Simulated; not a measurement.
V$_{2}$B$_{2}$: molecular dynamics

The run: molecular dynamics of V$_{2}$B$_{2}$. Method and program: RKS PBE/6-31G*.

The geometry comes from this level: r2SCAN-D4/def2-SVP.

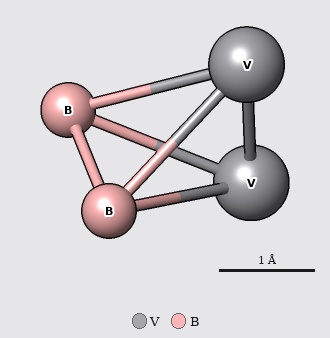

Fig. 1: The structure as given in the input (ball-and-stick view, seen at a tilt). Sticks mark near contacts.

## The input
```yaml
crystal:
  periodic: [false, false, false]
  atoms:
    - {symbol: V, position_ang: [-0.909173, 0.060500, -0.869765]}
    - {symbol: V, position_ang: [-0.635477, -0.870923, 0.651323]}
    - {symbol: B, position_ang: [0.423836, 0.960763, 0.512371]}
    - {symbol: B, position_ang: [1.120814, -0.150340, -0.293929]}
basis:
  gaussian: {orbitals: "6-31G*"}
hamiltonian: {xc: {name: PBE}}
md: {timestep: 2 fs, n_steps: 15, ensemble: nve, temperature: 1500, initial_velocities: maxwell_boltzmann, seed: 561}
scf: {omitted_lower_state_checks: [starts]}
```

Launched with:
```bash
dft run in.yaml --threads 4 --pin off --events-out ev --progress --plain --max-ram 3916MiB
```

## Log
```
Functional definition: PBE
  name "PBE"
  cite "Perdew, Burke & Ernzerhof, Phys. Rev. Lett. 77, 3865 (1996) doi:10.1103/PhysRevLett.77.3865"
  parent pbe
  parameter kappa = 0.804
  parameter beta = 0.06672455060314922
  exchange = pbe_x(kappa = kappa, mu = beta*pi^2/3)
  correlation = pbe_c(beta = beta)
these checks for a lower state are left out or cut short: starts
1126 factors; their error is unknown
mean field evaluation 1: about -52683.8951 eV, gradient 8.8e1 eV
mean field evaluation 2: about -52398.9546 eV, gradient 2.5e2 eV
mean field evaluation 4: about -52669.3224 eV, gradient 1.0e2 eV
mean field evaluation 8: about -52695.7807 eV, gradient 5.4e1 eV
mean field evaluation 16: about -52703.8694 eV, gradient 2.6e-5 eV
mean field -52703.86944097 eV, -1936.8314779897 hartree, gradient 2.6e-5 eV, S^2 0.000000; 0 other end points of the search recorded, 0 dependent functions left out
the calculation of the forces begins
reference -52703.86947865 eV, -1936.8314793746 hartree; 28, 28 occupied and 74, 74 virtual orbitals, 1126 factors
md step     0: t =     0.00 fs  T =  1500.0 K  F+E_penalty+E_count = -52703.86944097 eV  E_kin = 0.387780 eV  conserved = -52703.48166097 eV  (61 SCF iters)
these checks for a lower state are left out or cut short: starts, cluster_reference, orbital_swaps, neighbouring_geometries, increment
1126 factors; their error is unknown
mean field -52703.84653023 eV, -1936.8306360359 hartree, gradient 1.5e-5 eV, S^2 0.000000; 0 other end points of the search recorded, 0 dependent functions left out
[... from here on the field's lines of each further geometry are left out, up to the last ...]
md step     1: t =     2.00 fs  T =  1414.8 K  F+E_penalty+E_count = -52703.84653023 eV  E_kin = 0.365750 eV  conserved = -52703.48078060 eV  (40 SCF iters)
md step     2: t =     4.00 fs  T =  1165.0 K  F+E_penalty+E_count = -52703.78022517 eV  E_kin = 0.301181 eV  conserved = -52703.47904448 eV  (40 SCF iters)
md step     3: t =     6.00 fs  T =   850.6 K  F+E_penalty+E_count = -52703.69719101 eV  E_kin = 0.219898 eV  conserved = -52703.47729293 eV  (41 SCF iters)
md step     4: t =     8.00 fs  T =   577.2 K  F+E_penalty+E_count = -52703.62522276 eV  E_kin = 0.149223 eV  conserved = -52703.47600024 eV  (39 SCF iters)
md step     5: t =    10.00 fs  T =   423.2 K  F+E_penalty+E_count = -52703.58490729 eV  E_kin = 0.109410 eV  conserved = -52703.47549771 eV  (41 SCF iters)
md step     6: t =    12.00 fs  T =   417.7 K  F+E_penalty+E_count = -52703.58402632 eV  E_kin = 0.107985 eV  conserved = -52703.47604148 eV  (40 SCF iters)
md step     7: t =    14.00 fs  T =   527.6 K  F+E_penalty+E_count = -52703.61396538 eV  E_kin = 0.136386 eV  conserved = -52703.47757943 eV  (40 SCF iters)
md step     8: t =    16.00 fs  T =   665.7 K  F+E_penalty+E_count = -52703.65148936 eV  E_kin = 0.172098 eV  conserved = -52703.47939120 eV  (39 SCF iters)
md step     9: t =    18.00 fs  T =   736.9 K  F+E_penalty+E_count = -52703.67061069 eV  E_kin = 0.190509 eV  conserved = -52703.48010149 eV  (39 SCF iters)
md step    10: t =    20.00 fs  T =   712.4 K  F+E_penalty+E_count = -52703.66293830 eV  E_kin = 0.184158 eV  conserved = -52703.47878023 eV  (38 SCF iters)
md step    11: t =    22.00 fs  T =   666.9 K  F+E_penalty+E_count = -52703.64915239 eV  E_kin = 0.172408 eV  conserved = -52703.47674427 eV  (39 SCF iters)
md step    12: t =    24.00 fs  T =   702.2 K  F+E_penalty+E_count = -52703.65824939 eV  E_kin = 0.181533 eV  conserved = -52703.47671626 eV  (37 SCF iters)
md step    13: t =    26.00 fs  T =   816.0 K  F+E_penalty+E_count = -52703.68979634 eV  E_kin = 0.210956 eV  conserved = -52703.47884031 eV  (39 SCF iters)
md step    14: t =    28.00 fs  T =   895.6 K  F+E_penalty+E_count = -52703.71200990 eV  E_kin = 0.231521 eV  conserved = -52703.48048922 eV  (38 SCF iters)
the calculation of the forces begins
reference -52703.69826475 eV, -1936.8251873797 hartree; 28, 28 occupied and 74, 74 virtual orbitals, 1126 factors
these checks for a lower state are left out or cut short: starts
1126 factors; their error is unknown
mean field evaluation 128: about -52703.6982 eV, gradient 9.7e-6 eV
mean field -52703.69822703 eV, -1936.8251859935 hartree, gradient 9.6e-6 eV, S^2 0.000000; 0 other end points of the search recorded, 0 dependent functions left out
the calculation of the forces begins
reference -52703.69826475 eV, -1936.8251873797 hartree; 28, 28 occupied and 74, 74 virtual orbitals, 1126 factors
md step    15: t =    30.00 fs  T =   843.5 K  F+E_penalty+E_count = -52703.69822703 eV  E_kin = 0.218065 eV  conserved = -52703.48016225 eV  (41 SCF iters)
```

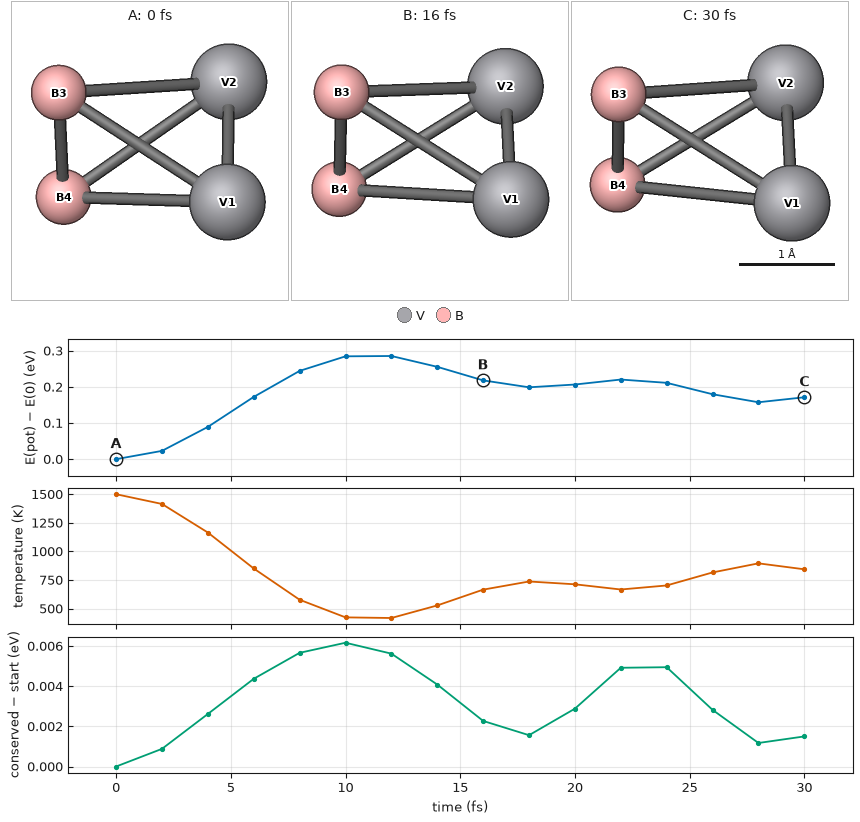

Fig. 2: Frames of the molecular dynamics (ball-and-stick, seen at a tilt) above the curves, on which the letters mark them. The trajectory kept here has 16 frames over 30 fs. The temperature starts at 1500 K, ranges from 418 to 1500 K and averages 755 K over the second half. The potential energy ends 0.171 eV above its first value. The conserved quantity stays within 0.0062 eV. After an unweighted best fit of the last frame on the first, the root-mean-square displacement is 0.09 Å.

```
Total energy: -52703.69826475 eV, -1936.8251873797 hartree
Atom 0 at    -0.970388     0.078663    -0.901281 Å, force     1.368258    -0.595043     1.658249 eV/Å
Atom 1 at    -0.595691    -0.870942     0.651333 Å, force    -0.392786     0.719594    -1.002442 eV/Å
Atom 2 at     0.431650     0.956748     0.493584 Å, force    -0.408372    -0.246601    -0.242079 eV/Å
Atom 3 at     1.213982    -0.231829    -0.126673 Å, force    -0.567099     0.122049    -0.413728 eV/Å
Dipole moment:    -0.722776    -0.346992    -0.135370 e Å
Checks for a lower state left out: starts
```

## Trajectory as extended XYZ (Å, eV, eV/Å), 16 frames, from step=0 to step=15
```
4
Properties=species:S:1:pos:R:3:forces:R:3 step=0 time_fs=0.0 energy=-52703.86944 temperature=1500.0
V    -0.9092    0.0605   -0.8698    0.0888   0.0390   0.0240
V    -0.6355   -0.8709    0.6513    0.0844   0.0516   0.0009
B     0.4238    0.9608    0.5124   -0.1454   0.0485   0.0550
B     1.1208   -0.1503   -0.2939   -0.0279  -0.1391  -0.0799
4
Properties=species:S:1:pos:R:3:forces:R:3 step=1 time_fs=2.0 energy=-52703.84653 temperature=1414.8
V    -0.9136    0.0552   -0.8620    0.0618   0.4423  -0.6391
V    -0.6327   -0.8620    0.6397    0.0983  -0.4826   0.7282
B     0.4121    0.9662    0.5229    0.3222  -0.5027  -0.4045
B     1.1404   -0.1728   -0.2862   -0.4823   0.5430   0.3154
4
Properties=species:S:1:pos:R:3:forces:R:3 step=2 time_fs=4.0 energy=-52703.78023 temperature=1165.0
V    -0.9180    0.0501   -0.8548    0.0049   0.8719  -1.3419
V    -0.6299   -0.8534    0.6286    0.1226  -1.0465   1.4934
B     0.4015    0.9698    0.5320    0.6912  -0.8763  -0.7293
B     1.1583   -0.1933   -0.2773   -0.8187   1.0509   0.5779
4
Properties=species:S:1:pos:R:3:forces:R:3 step=3 time_fs=6.0 energy=-52703.69719 temperature=850.6
V    -0.9223    0.0458   -0.8486   -0.0701   1.2881  -2.0200
V    -0.6270   -0.8456    0.6187    0.1461  -1.5995   2.2315
B     0.3933    0.9703    0.5385    0.9496  -1.0645  -0.9213
B     1.1732   -0.2101   -0.2664   -1.0256   1.3759   0.7098
4
Properties=species:S:1:pos:R:3:forces:R:3 step=4 time_fs=8.0 energy=-52703.62522 temperature=577.2
V    -0.9268    0.0424   -0.8439   -0.1434   1.6422  -2.5926
V    -0.6239   -0.8390    0.6105    0.1539  -2.0897   2.8618
B     0.3886    0.9670    0.5417    1.1005  -1.0853  -0.9973
B     1.1845   -0.2220   -0.2529   -1.1110   1.5328   0.7281
4
Properties=species:S:1:pos:R:3:forces:R:3 step=5 time_fs=10.0 energy=-52703.58491 temperature=423.2
V    -0.9313    0.0403   -0.8411   -0.1901   1.8842  -2.9761
V    -0.6208   -0.8339    0.6044    0.1306  -2.4607   3.3017
B     0.3878    0.9599    0.5413    1.1418  -0.9535  -0.9692
B     1.1918   -0.2284   -0.2368   -1.0823   1.5300   0.6436
4
Properties=species:S:1:pos:R:3:forces:R:3 step=6 time_fs=12.0 energy=-52703.58403 temperature=417.7
V    -0.9360    0.0396   -0.8406   -0.1864   1.9761  -3.1050
V    -0.6175   -0.8308    0.6008    0.0660  -2.6643   3.4867
B     0.3911    0.9493    0.5375    1.0584  -0.6706  -0.8376
B     1.1952   -0.2293   -0.2185   -0.9381   1.3588   0.4558
4
Properties=species:S:1:pos:R:3:forces:R:3 step=7 time_fs=14.0 energy=-52703.61396 temperature=527.6
V    -0.9408    0.0404   -0.8425   -0.1162   1.9037  -2.9527
V    -0.6142   -0.8297    0.5999   -0.0396  -2.6733   3.3915
B     0.3981    0.9363    0.5307    0.8253  -0.2268  -0.5954
B     1.1953   -0.2254   -0.1985   -0.6695   0.9964   0.1567
4
Properties=species:S:1:pos:R:3:forces:R:3 step=8 time_fs=16.0 energy=-52703.65149 temperature=665.7
V    -0.9457    0.0426   -0.8466    0.0232   1.6826  -2.5423
V    -0.6110   -0.8306    0.6016   -0.1724  -2.4894   3.0384
B     0.4081    0.9225    0.5218    0.4242   0.3781  -0.2431
B     1.1931   -0.2179   -0.1779   -0.2750   0.4287  -0.2529
4
Properties=species:S:1:pos:R:3:forces:R:3 step=9 time_fs=18.0 energy=-52703.67061 temperature=736.9
V    -0.9506    0.0461   -0.8526    0.2199   1.3525  -1.9389
V    -0.6078   -0.8334    0.6055   -0.3079  -2.1417   2.4902
B     0.4196    0.9101    0.5120   -0.1217   1.0943   0.1858
B     1.1898   -0.2089   -0.1582    0.2097  -0.3051  -0.7370
4
Properties=species:S:1:pos:R:3:forces:R:3 step=10 time_fs=20.0 energy=-52703.66294 temperature=712.4
V    -0.9553    0.0506   -0.8601    0.4515   0.9648  -1.2298
V    -0.6049   -0.8378    0.6113   -0.4197  -1.6776   1.8299
B     0.4307    0.9016    0.5028   -0.7104   1.7732   0.5991
B     1.1873   -0.2010   -0.1412    0.6786  -1.0605  -1.1992
4
Properties=species:S:1:pos:R:3:forces:R:3 step=11 time_fs=22.0 energy=-52703.64915 temperature=666.9
V    -0.9597    0.0559   -0.8686    0.6904   0.5686  -0.5009
V    -0.6023   -0.8434    0.6185   -0.4890  -1.1521   1.1387
B     0.4392    0.8994    0.4958   -1.1615   2.1707   0.8543
B     1.1872   -0.1968   -0.1285    0.9601  -1.5872  -1.4921
4
Properties=species:S:1:pos:R:3:forces:R:3 step=12 time_fs=24.0 energy=-52703.65825 temperature=702.2
V    -0.9635    0.0616   -0.8774    0.9126   0.2004   0.1811
V    -0.6001   -0.8500    0.6266   -0.5106  -0.6164   0.4802
B     0.4436    0.9050    0.4919   -1.3130   2.0762   0.8392
B     1.1905   -0.1984   -0.1211    0.9110  -1.6602  -1.5005
4
Properties=species:S:1:pos:R:3:forces:R:3 step=13 time_fs=26.0 energy=-52703.68980 temperature=816.0
V    -0.9667    0.0674   -0.8861    1.1028  -0.1189   0.7761
V    -0.5983   -0.8570    0.6351   -0.4917  -0.1105  -0.1056
B     0.4433    0.9179    0.4909   -1.1461   1.4886   0.5650
B     1.1971   -0.2058   -0.1190    0.5351  -1.2592  -1.2356
4
Properties=species:S:1:pos:R:3:forces:R:3 step=14 time_fs=28.0 energy=-52703.71201 temperature=895.6
V    -0.9690    0.0732   -0.8942    1.2548  -0.3830   1.2685
V    -0.5968   -0.8641    0.6434   -0.4469   0.3396  -0.6007
B     0.4389    0.9362    0.4920   -0.7910   0.6255   0.1577
B     1.2056   -0.2178   -0.1214   -0.0169  -0.5821  -0.8255
4
Properties=species:S:1:pos:R:3:forces:R:3 step=15 time_fs=30.0 energy=-52703.69823 temperature=843.5
V    -0.9704    0.0787   -0.9013    1.3683  -0.5950   1.6582
V    -0.5957   -0.8709    0.6513   -0.3928   0.7196  -1.0024
B     0.4316    0.9567    0.4936   -0.4084  -0.2466  -0.2421
B     1.2140   -0.2318   -0.1267   -0.5671   0.1220  -0.4137
```

## Summary

- outcome: finished
- mean temperature over the second half: 755 K
- trajectory: 15 steps, 30 fs
- ensemble: nve
- temperature in the input: 1500 K
- time step: 2 fs
- potential energy (last step): −52703.6983 eV
- SCF solution under orbital rotations (last step): stable
- largest force (length of the vector) (last step): 2.231 eV/Å
- dipole moment (last step): 3.91 D
- hardware: 4 threads of AMD EPYC, 31 GiB of memory available, shared host
- wall time: 9.5 s (CPU time 33 s)
- peak memory: 0.33 GiB

## Notes

So short a trajectory is not equilibrated.
